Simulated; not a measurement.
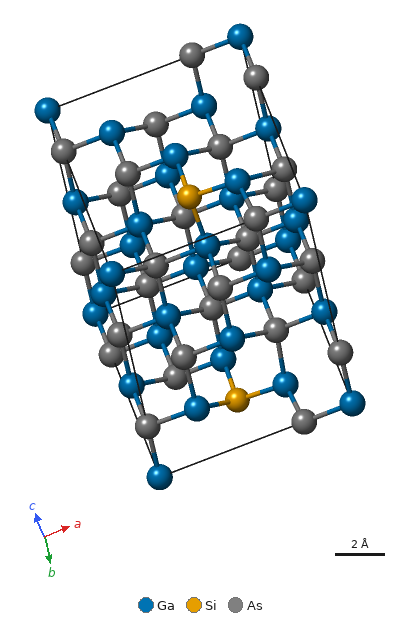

*The starting structure (ball-and-stick view of the cell of the calculation, seen at an oblique angle).*

# Geometry relaxation of Ga₁₆SiAs₁₅ (part 1 of 3)

The run: geometry relaxation of Ga₁₆SiAs₁₅ (defect cell, 32 atoms in the cell). Method and program: DFT, LDA, plane waves, PAW, spin-polarised.

The structure derives from a Materials Project entry. It belongs to a series of runs on one base structure; here: Si on a As site (c), charge +0, atoms relaxed at the host's cell.

### Input
```yaml
crystal:
  lattice:
    - [-5.603381592, 5.603381592, -5.603381592]
    - [5.603381592, -5.603381592, -5.603381592]
    - [-5.603381592, -5.603381592, 5.603381592]
  atoms:
    - { symbol: Ga, position: [0.2542930583, 0.7549641964, 0.0006162382], spin: 0.2 }
    - { symbol: Ga, position: [0.0, 0.75, 0.25] }
    - { symbol: Ga, position: [0.75, 0.75, 0.5] }
    - { symbol: Ga, position: [0.5, 0.5, 0.0] }
    - { symbol: Ga, position: [0.5, 0.75, 0.75] }
    - { symbol: Ga, position: [0.25, 0.5, 0.25] }
    - { symbol: Ga, position: [0.0, 0.5, 0.5] }
    - { symbol: Ga, position: [0.75, 0.25, 0.0] }
    - { symbol: Ga, position: [0.75, 0.5, 0.75] }
    - { symbol: Ga, position: [0.517322345, 0.2541845009, 0.2550733264], spin: 0.2 }
    - { symbol: Ga, position: [0.25, 0.25, 0.5] }
    - { symbol: Ga, position: [0.0, 0.0, 0.0] }
    - { symbol: Ga, position: [0.0, 0.25, 0.75] }
    - { symbol: Ga, position: [0.7320950456, 0.0006711979, 0.2378252278], spin: 0.2 }
    - { symbol: Ga, position: [0.4961696773, 0.0023502935, 0.5011159692], spin: 0.2 }
    - { symbol: Ga, position: [0.25, 0.0, 0.75] }
    - { symbol: Si, position: [0.4869454947, -0.0006809508, 0.250638254], spin: 0.2 }
    - { symbol: As, position: [0.25, 1.0, 0.5] }
    - { symbol: As, position: [1.0, 1.0, 0.75] }
    - { symbol: As, position: [0.75, 0.75, 0.25] }
    - { symbol: As, position: [0.75, 1.0, 1.0] }
    - { symbol: As, position: [0.5, 0.75, 0.5] }
    - { symbol: As, position: [0.25, 0.75, 0.75] }
    - { symbol: As, position: [0.0, 0.5, 0.25] }
    - { symbol: As, position: [1.0, 0.75, 1.0] }
    - { symbol: As, position: [0.75, 0.5, 0.5] }
    - { symbol: As, position: [0.5, 0.5, 0.75] }
    - { symbol: As, position: [0.25, 0.25, 0.25] }
    - { symbol: As, position: [0.25, 0.5, 0.0] }
    - { symbol: As, position: [1.0, 0.25, 0.5] }
    - { symbol: As, position: [0.75, 0.25, 0.75] }
    - { symbol: As, position: [0.5, 0.25, 0.0] }
  host:
    lattice:
      - [0.0, 2.801690796, 2.801690796]
      - [2.801690796, 0.0, 2.801690796]
      - [2.801690796, 2.801690796, 0.0]
    atoms:
      - { symbol: Ga, position: [0.0, 0.0, 0.0] }
      - { symbol: As, position: [0.75, 0.75, 0.75] }
basis:
  ecutwfc: 420
  xc_grid: 2
kpoints:
  mp_grid: { grid: [1, 1, 1], shift: [0.0, 0.0, 0.0] }
hamiltonian:
  xc: lda
scf:
  occupations: { method: gaussian, width: 0.02 }
output:
  forces: true
  stress: false
  eigenvalues: true
  populations: true
  charged_corrections:
    defect_position: [0.5, 0.0, 0.25]
    epsilon: [[15.8256, 0.0, 0.0], [0.0, 15.8256, 0.0], [0.0, 0.0, 15.8256]]
magnetization:
  spin_polarized: true
relax:
  adjacent_minimum: "off"
  f_tol: 0.025
  max_steps: 45
```

Launched with:
```bash
dft run input.yaml --threads 4 --pin off --max-ram 8192MiB --backend cpu --events-out ev --progress --plain --runs-dir out
```

### The program's output
```
Engine: dft, x86_64-unknown-linux-gnu
Pseudopotentials: kind: paw
Pseudopotential: Ga, paw, valence charge 13, recommended cutoff 420 eV (normal), Ga.paw
Pseudopotential: Si, paw, valence charge 4, recommended cutoff 420 eV (normal), Si.paw
Pseudopotential: As, paw, valence charge 15, recommended cutoff 420 eV (normal), As.paw
Functional definition: SPW92
  exchange = slater_x
  correlation = pw_c
Crystal: 32 atoms, lattice volume = 703.737 Å³
Basis set: ecut = 420 eV, 13811 PW (Γ), exchange–correlation on 144×144×144 points (8 copies of the dense FFT grid, shifted against one another)
Bands: 263, of which v1, the nominal top of the filled ones, is band 219 counted from 1 (218 counted from 0)
Symmetry: 1 space group operations
Space group: P1 (ITA 1), of the structure as read, at distance tolerance 8.9e-5 Å
Magnetic group: BNS 1.1 (UNI 1), of the structure as read, at distance tolerance 8.9e-5 Å
k-points: 1
Non-local potential: Ga, projectors of the file, l = 0: 2, l = 1: 2, l = 2: 3, l = 3: 1
Non-local potential: Si, projectors of the file, l = 0: 2, l = 1: 2, l = 2: 2
Non-local potential: As, projectors of the file, l = 0: 2, l = 1: 2, l = 2: 3, l = 3: 1
PAW form: soft (Blöchl's): semilocal exchange-correlation on the pseudo side does not see the compensation charge
PAW frozen core: Ga, regenerated for the run's functional, and the local potential with it (the file was generated under x = pbe(κ = 0.804, μ = 0.2195149727645171), c = pbe(β = 0.06672455060314922))
PAW frozen core: Si, regenerated for the run's functional, and the local potential with it (the file was generated under x = pbe(κ = 0.804, μ = 0.2195149727645171), c = pbe(β = 0.06672455060314922))
PAW frozen core: As, regenerated for the run's functional, and the local potential with it (the file was generated under x = pbe(κ = 0.804, μ = 0.2195149727645171), c = pbe(β = 0.06672455060314922))
PAW one-centre angular grid: Ga, 590 points (default); XC on 64 Gauss nodes
PAW one-centre angular grid: Si, 110 points (default); XC on 64 Gauss nodes
PAW one-centre angular grid: As, 590 points (default); XC on 64 Gauss nodes
Initial density: superposition of atomic densities (chi_scale 0.1, normalization cell)
Starting moments: Σ|m| = 1 μB on 5 of 32 sites
Initial wavefunctions: pseudopotential atomic-orbital guess
Functional: x = slater, c = lda
iter 1 solved again at ethr=3.00e-3 eV; its pass at ethr=3.10e-3 eV (dr2=1.31e1 eV) is discarded
SCF iter   1: F=—  HF=-131533.658225 eV  |F-HF|=—  |Δ(HF+E_count)|=         —  Δρ=2.13e-2 (↑2.13e-2 ↓2.05e-2)  dr2=1.31e1  dr2_m=3.19e-1  M=0.568 μB ∫|m|=0.585 μB  β_m=0.30  ethr=3.00e-3  ⟨swp⟩=1.0  Hψ=2635  notcnv=0
preconditioner: auto → Resta (q_TF=auto, 2.520 Å⁻¹)  ε∞=3.8  [insulator: Δε(μ)=0.022 eV  Ē_g=14.250 eV  σ=0.020 eV  W_gap=0.57  n_scr=200 (ndim 8)  ℏωp=23.7 eV  f_vac=0.000  D(μ)=41.50/eV (n_scr^D=380)  ε∞_Penn≈3.8]
spin=Collinear: Resta preconditioning applied to the charge; magnetization (m = ρ↑ − ρ↓) channel mixes plain (no charge-response kernel on spin).
SCF iter   2: F=—  HF=-131531.384351 eV  |F-HF|=—  |Δ(HF+E_count)|=    2.27e0  Δρ=1.53e-2 (↑1.53e-2 ↓1.51e-2)  dr2=6.36e0  dr2_m=1.60e-1  M=0.714 μB ∫|m|=0.733 μB  β_m=0.30  ethr=3.00e-3  ⟨swp⟩=2.5  Hψ=618  notcnv=0
SCF iter   3: F=—  HF=-131529.583381 eV  |F-HF|=—  |Δ(HF+E_count)|=    1.80e0  Δρ=5.61e-3 (↑4.89e-3 ↓5.61e-3)  dr2=4.63e-1  dr2_m=8.10e-2  M=0.867 μB ∫|m|=0.883 μB  β_m=0.30  ethr=1.46e-3  ⟨swp⟩=3.0  Hψ=1396  notcnv=0  defer=19
SCF iter   4: F=—  HF=-131529.479414 eV  |F-HF|=—  |Δ(HF+E_count)|=   1.04e-1  Δρ=2.99e-3 (↑2.99e-3 ↓2.93e-3)  dr2=7.05e-2  dr2_m=4.11e-2  M=0.955 μB ∫|m|=0.974 μB  β_m=0.30  ethr=1.06e-4  ⟨swp⟩=2.0  Hψ=754  notcnv=0  defer=68
SCF iter   5: F=—  HF=-131529.470631 eV  |F-HF|=—  |Δ(HF+E_count)|=   8.78e-3  Δρ=1.95e-3 (↑1.95e-3 ↓1.92e-3)  dr2=1.29e-2  dr2_m=2.10e-2  M=0.984 μB ∫|m|=1.009 μB  β_m=0.30  ethr=1.61e-5  ⟨swp⟩=2.0  Hψ=592  notcnv=0  defer=74
SCF iter   6: F=—  HF=-131529.471576 eV  |F-HF|=—  |Δ(HF+E_count)|=   9.46e-4  Δρ=1.39e-3 (↑1.30e-3 ↓1.39e-3)  dr2=4.09e-3  dr2_m=1.07e-2  M=0.994 μB ∫|m|=1.026 μB  β_m=0.30  ethr=2.96e-6  ⟨swp⟩=2.0  Hψ=739  notcnv=0  defer=74
Mixer restart at iter 6: flushing history
spin-set hold released at iteration 6 (site moments contracting): the magnetisation degrees of freedom join the quasi-Newton model from the next iteration; the mixer history was flushed
SCF iter   7: F=—  HF=-131529.472805 eV  |F-HF|=—  |Δ(HF+E_count)|=   1.23e-3  Δρ=9.85e-4 (↑9.43e-4 ↓9.85e-4)  dr2=2.16e-3  dr2_m=5.45e-3  M=0.998 μB ∫|m|=1.035 μB  β_m=0.65  ethr=9.37e-7  ⟨swp⟩=2.0  Hψ=532  notcnv=0  defer=74
SCF iter   8: F=—  HF=-131529.474960 eV  |F-HF|=—  |Δ(HF+E_count)|=   2.16e-3  Δρ=6.52e-5 (↑5.49e-5 ↓6.52e-5)  dr2=1.06e-4  dr2_m=6.12e-6  M=1.000 μB ∫|m|=1.057 μB  β_m=0.69  ethr=4.94e-7  ⟨swp⟩=2.0  Hψ=698  notcnv=0  defer=74
SCF iter   9: F=—  HF=-131529.475003 eV  |F-HF|=—  |Δ(HF+E_count)|=   4.30e-5  Δρ=4.33e-5 (↑3.44e-5 ↓4.33e-5)  dr2=3.28e-5  dr2_m=1.17e-6  M=1.000 μB ∫|m|=1.058 μB  β_m=0.72  ethr=2.43e-8  ⟨swp⟩=2.0  Hψ=739  notcnv=0  defer=74
SCF iter  10: F=—  HF=-131529.475011 eV  |F-HF|=—  |Δ(HF+E_count)|=   8.29e-6  Δρ=1.35e-5 (↑1.35e-5 ↓1.21e-5)  dr2=6.07e-6  dr2_m=9.74e-8  M=1.000 μB ∫|m|=1.059 μB  β_m=0.70  ethr=3.58e-9  ⟨swp⟩=11.0  Hψ=2719  notcnv=0
SCF iter  11: F=-131529.475012 eV  HF=-131529.475012 eV  |F-HF|=8.53e-9  |Δ(HF+E_count)|=   4.99e-7  Δρ=3.36e-6 (↑2.75e-6 ↓3.36e-6)  dr2=2.52e-7  dr2_m=1.63e-8  M=1.000 μB ∫|m|=1.059 μB  ethr=1.39e-9  ⟨swp⟩=5.0  Hψ=1750  notcnv=0
SCF 1 converged in 11 iterations: F = -131529.475012 eV  dr2 = 2.52e-7
  greatest PAW one-centre occupation: 0.999 electrons in one spin orbital (limit 2), on the As atom at site 27 (counted from 0), in its partial waves of l = 2
relax step   1: F+E_penalty+E_count = -131529.47501185 eV  Δ(F+E_penalty+E_count) = +0.000e0 eV  max|allowed force component| = 8.121e-1 eV/Å  Δτ_max = 0.0000 Å  (11 SCF iters, dr2 threshold 1.56e-5 eV, accepted)
Initial density: handed on by an earlier stage of this run
Starting moments: Σ|m| = 1 μB on 5 of 32 sites; this step starts from the density that it was given
Initial wavefunctions: those handed on with the density
iter 1 solved again at ethr=8.26e-6 eV; its pass at ethr=3.10e-3 eV (dr2=3.61e-2 eV) is discarded
SCF iter   1: F=—  HF=-131529.658522 eV  |F-HF|=—  |Δ(HF+E_count)|=         —  Δρ=2.40e-3 (↑1.35e-3 ↓2.40e-3)  dr2=3.79e-2  dr2_m=1.14e-2  M=1.000 μB ∫|m|=1.067 μB  β_m=0.30  ethr=8.26e-6  ⟨swp⟩=2.0  Hψ=1492  notcnv=0  defer=74
preconditioner: auto → Resta (q_TF=auto, 2.520 Å⁻¹)  ε∞=3.6  [insulator: Δε(μ)=0.068 eV  Ē_g=14.655 eV  σ=0.020 eV  W_gap=0.98  n_scr=200 (ndim 8)  ℏωp=23.7 eV  f_vac=0.070  D(μ)=3.31/eV (n_scr^D=12)  ε∞_Penn≈3.6]
spin=Collinear: Resta preconditioning applied to the charge; magnetization (m = ρ↑ − ρ↓) channel mixes plain (no charge-response kernel on spin).
SCF iter   2: F=—  HF=-131529.656147 eV  |F-HF|=—  |Δ(HF+E_count)|=   2.38e-3  Δρ=1.69e-3 (↑9.71e-4 ↓1.69e-3)  dr2=1.73e-2  dr2_m=5.67e-3  M=1.000 μB ∫|m|=1.067 μB  β_m=0.63  ethr=8.26e-6  ⟨swp⟩=2.0  Hψ=518  notcnv=0  defer=74
SCF iter   3: F=—  HF=-131529.655083 eV  |F-HF|=—  |Δ(HF+E_count)|=   1.06e-3  Δρ=1.51e-4 (↑1.32e-4 ↓1.51e-4)  dr2=3.83e-4  dr2_m=2.28e-5  M=1.000 μB ∫|m|=1.067 μB  β_m=0.65  ethr=3.96e-6  ⟨swp⟩=2.0  Hψ=634  notcnv=0  defer=74
SCF iter   4: F=—  HF=-131529.655036 eV  |F-HF|=—  |Δ(HF+E_count)|=   4.73e-5  Δρ=4.80e-5 (↑4.61e-5 ↓4.80e-5)  dr2=6.30e-5  dr2_m=6.37e-7  M=1.000 μB ∫|m|=1.068 μB  β_m=0.63  ethr=8.76e-8  ⟨swp⟩=2.0  Hψ=817  notcnv=0  defer=74
iter 5 did not close the SCF: its close was put off for a magnetic moment that had not settled (scf_convergence_deferred on its scf_iter line)
SCF iter   5: F=-131529.655014 eV  HF=-131529.655016 eV  |F-HF|=2.02e-6  |Δ(HF+E_count)|=   1.96e-5  Δρ=2.08e-5 (↑1.77e-5 ↓2.08e-5)  dr2=9.56e-6  dr2_m=3.75e-7  M=1.000 μB ∫|m|=1.068 μB  β_m=0.69  ethr=9.43e-9  ⟨swp⟩=10.5  Hψ=2311  notcnv=0
SCF iter   6: F=-131529.655016 eV  HF=-131529.655017 eV  |F-HF|=6.71e-8  |Δ(HF+E_count)|=   2.36e-7  Δρ=6.18e-6 (↑5.65e-6 ↓6.18e-6)  dr2=1.10e-6  dr2_m=2.85e-8  M=1.000 μB ∫|m|=1.068 μB  ethr=2.19e-9  ⟨swp⟩=3.0  Hψ=1848  notcnv=0
SCF 2 converged in 6 iterations: F = -131529.655016 eV  dr2 = 1.10e-6
[... from here on the iterations of each SCF are left out, up to the last one ...]
relax step   2: F+E_penalty+E_count = -131529.65501646 eV  Δ(F+E_penalty+E_count) = -1.800e-1 eV  max|allowed force component| = 2.160e-1 eV/Å  Δτ_max = 0.0753 Å  (6 SCF iters, dr2 threshold 4.12e-5 eV, accepted)
preconditioner: auto → Resta (q_TF=auto, 2.520 Å⁻¹)  ε∞=3.6  [insulator: Δε(μ)=0.073 eV  Ē_g=14.647 eV  σ=0.020 eV  W_gap=0.99  n_scr=200 (ndim 8)  ℏωp=23.7 eV  f_vac=0.070  D(μ)=2.18/eV (n_scr^D=0)  ε∞_Penn≈3.6]
spin=Collinear: Resta preconditioning applied to the charge; magnetization (m = ρ↑ − ρ↓) channel mixes plain (no charge-response kernel on spin).
SCF 3 converged in 6 iterations: F = -131529.671256 eV  dr2 = 1.27e-7
relax step   3: F+E_penalty+E_count = -131529.67125569 eV  Δ(F+E_penalty+E_count) = -1.624e-2 eV  max|allowed force component| = 5.600e-2 eV/Å  Δτ_max = 0.0296 Å  (6 SCF iters, dr2 threshold 2.92e-6 eV, accepted)
preconditioner: auto → Resta (q_TF=auto, 2.520 Å⁻¹)  ε∞=3.6  [insulator: Δε(μ)=0.075 eV  Ē_g=14.647 eV  σ=0.020 eV  W_gap=0.99  n_scr=200 (ndim 8)  ℏωp=23.7 eV  f_vac=0.070  D(μ)=1.64/eV (n_scr^D=0)  ε∞_Penn≈3.6]
spin=Collinear: Resta preconditioning applied to the charge; magnetization (m = ρ↑ − ρ↓) channel mixes plain (no charge-response kernel on spin).
SCF 4 converged in 8 iterations: F = -131529.675442 eV  dr2 = 8.99e-10
relax step   4: F+E_penalty+E_count = -131529.67544158 eV  Δ(F+E_penalty+E_count) = -4.186e-3 eV  max|allowed force component| = 7.417e-2 eV/Å  Δτ_max = 0.0174 Å  (8 SCF iters, accepted)
preconditioner: auto → Resta (q_TF=auto, 2.520 Å⁻¹)  ε∞=3.6  [insulator: Δε(μ)=0.084 eV  Ē_g=14.647 eV  σ=0.020 eV  W_gap=1.00  n_scr=200 (ndim 8)  ℏωp=23.7 eV  f_vac=0.070  D(μ)=0.72/eV (n_scr^D=0)  ε∞_Penn≈3.6]
spin=Collinear: Resta preconditioning applied to the charge; magnetization (m = ρ↑ − ρ↓) channel mixes plain (no charge-response kernel on spin).
SCF 5 converged in 7 iterations: F = -131529.678724 eV  dr2 = 4.86e-9
relax step   5: F+E_penalty+E_count = -131529.67872414 eV  Δ(F+E_penalty+E_count) = -3.283e-3 eV  max|allowed force component| = 3.976e-2 eV/Å  Δτ_max = 0.0135 Å  (7 SCF iters, accepted)
preconditioner: auto → Resta (q_TF=auto, 2.520 Å⁻¹)  ε∞=3.6  [insulator: Δε(μ)=0.083 eV  Ē_g=14.647 eV  σ=0.020 eV  W_gap=1.00  n_scr=200 (ndim 8)  ℏωp=23.7 eV  f_vac=0.070  D(μ)=0.78/eV (n_scr^D=0)  ε∞_Penn≈3.6]
spin=Collinear: Resta preconditioning applied to the charge; magnetization (m = ρ↑ − ρ↓) channel mixes plain (no charge-response kernel on spin).
SCF 6 converged in 7 iterations: F = -131529.680645 eV  dr2 = 8.80e-9
relax step   6: F+E_penalty+E_count = -131529.68064503 eV  Δ(F+E_penalty+E_count) = -1.921e-3 eV  max|allowed force component| = 2.755e-2 eV/Å  Δτ_max = 0.0155 Å  (7 SCF iters, accepted)
preconditioner: auto → Resta (q_TF=auto, 2.520 Å⁻¹)  ε∞=3.6  [insulator: Δε(μ)=0.085 eV  Ē_g=14.647 eV  σ=0.020 eV  W_gap=1.00  n_scr=200 (ndim 8)  ℏωp=23.7 eV  f_vac=0.070  D(μ)=0.60/eV (n_scr^D=0)  ε∞_Penn≈3.6]
spin=Collinear: Resta preconditioning applied to the charge; magnetization (m = ρ↑ − ρ↓) channel mixes plain (no charge-response kernel on spin).
SCF 7 converged in 6 iterations: F = -131529.681328 eV  dr2 = 4.54e-9
relax step   7: F+E_penalty+E_count = -131529.68132778 eV  Δ(F+E_penalty+E_count) = -6.828e-4 eV  max|allowed force component| = 1.537e-2 eV/Å  Δτ_max = 0.0045 Å  (6 SCF iters, accepted)
spin=Collinear: Resta preconditioning applied to the charge; magnetization (m = ρ↑ − ρ↓) channel mixes plain (no charge-response kernel on spin).
SCF 8 converged in 6 iterations: F = -131529.681536 eV  dr2 = 4.66e-9
relax step   8: F+E_penalty+E_count = -131529.68153644 eV  Δ(F+E_penalty+E_count) = -2.087e-4 eV  max|allowed force component| = 2.972e-3 eV/Å  Δτ_max = 0.0055 Å  (6 SCF iters, accepted)
SCF iter   1: F=—  HF=-131529.681240 eV  |F-HF|=—  |Δ(HF+E_count)|=         —  Δρ=6.83e-5 (↑4.26e-5 ↓6.83e-5)  dr2=3.42e-5  dr2_m=7.32e-6  M=0.997 μB ∫|m|=1.054 μB  β_m=0.30  ethr=8.60e-8  ⟨swp⟩=2.0  Hψ=804  notcnv=0  defer=74
preconditioner: auto → Resta (q_TF=auto, 2.520 Å⁻¹)  ε∞=3.6  [insulator: Δε(μ)=0.085 eV  Ē_g=14.646 eV  σ=0.020 eV  W_gap=1.00  n_scr=200 (ndim 8)  ℏωp=23.7 eV  f_vac=0.070  D(μ)=0.59/eV (n_scr^D=0)  ε∞_Penn≈3.6]
spin=Collinear: Resta preconditioning applied to the charge; magnetization (m = ρ↑ − ρ↓) channel mixes plain (no charge-response kernel on spin).
SCF iter   2: F=—  HF=-131529.681544 eV  |F-HF|=—  |Δ(HF+E_count)|=   3.04e-4  Δρ=4.83e-5 (↑3.08e-5 ↓4.83e-5)  dr2=1.73e-5  dr2_m=3.61e-6  M=0.997 μB ∫|m|=1.054 μB  β_m=0.65  ethr=7.83e-9  ⟨swp⟩=1.0  Hψ=606  notcnv=0  defer=74
SCF iter   3: F=—  HF=-131529.681542 eV  |F-HF|=—  |Δ(HF+E_count)|=   2.23e-6  Δρ=2.32e-6 (↑2.32e-6 ↓2.28e-6)  dr2=1.32e-7  dr2_m=1.80e-9  M=0.997 μB ∫|m|=1.054 μB  β_m=0.65  ethr=3.95e-9  ⟨swp⟩=2.0  Hψ=576  notcnv=0  defer=74
iter 4 did not close the SCF: its close was put off for a magnetic moment that had not settled (scf_convergence_deferred on its scf_iter line)
SCF iter   4: F=-131529.681542 eV  HF=-131529.681542 eV  |F-HF|=1.18e-8  |Δ(HF+E_count)|=   1.67e-8  Δρ=1.02e-6 (↑9.78e-7 ↓1.02e-6)  dr2=2.35e-8  dr2_m=5.37e-10  M=0.997 μB ∫|m|=1.054 μB  β_m=0.69  ethr=2.29e-11  ⟨swp⟩=8.0  Hψ=2228  notcnv=0
SCF iter   5: F=-131529.681542 eV  HF=-131529.681542 eV  |F-HF|=6.69e-10  |Δ(HF+E_count)|=   2.33e-9  Δρ=3.50e-7 (↑3.39e-7 ↓3.50e-7)  dr2=2.76e-9  dr2_m=5.91e-11  M=0.997 μB ∫|m|=1.054 μB  ethr=5.37e-12  ⟨swp⟩=2.0  Hψ=1444  notcnv=0
SCF 9 converged in 5 iterations: F = -131529.681542 eV  dr2 = 2.76e-9
  greatest PAW one-centre occupation: 0.999 electrons in one spin orbital (limit 2), on the As atom at site 17 (counted from 0), in its partial waves of l = 2
relax step   9: F+E_penalty+E_count = -131529.68154207 eV  Δ(F+E_penalty+E_count) = -5.628e-6 eV  max|allowed force component| = 3.035e-3 eV/Å  Δτ_max = 0.0023 Å  (5 SCF iters, accepted)
```

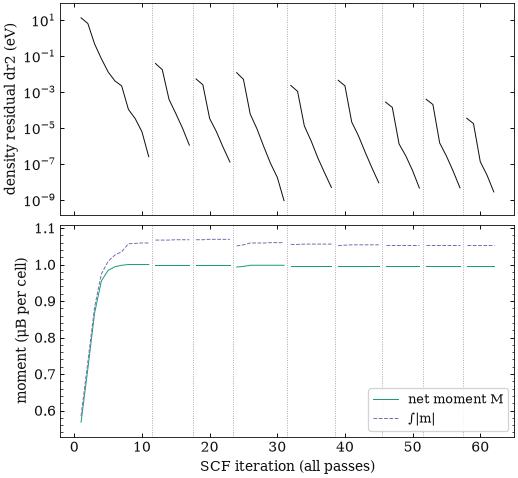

*Convergence of the self-consistent field: density residual dr2 and magnetic moment against the SCF iteration. The dotted lines part the SCF passes of the relaxation: geometry steps, rejected trials and re-solves on a re-selected basis.*

The 9 passes take 5 to 11 iterations each, 62 in all. The net moment goes from 0.6 to 1.0 μB per cell.

The LDA relaxation behind this (32 atoms in its input) needed 2.1 min on 4 threads of Intel Xeon at 2.1 GHz (Emerald Rapids), with a peak memory of 1.4 GiB. The machine was shared, so the time is rough. The program was a development build.
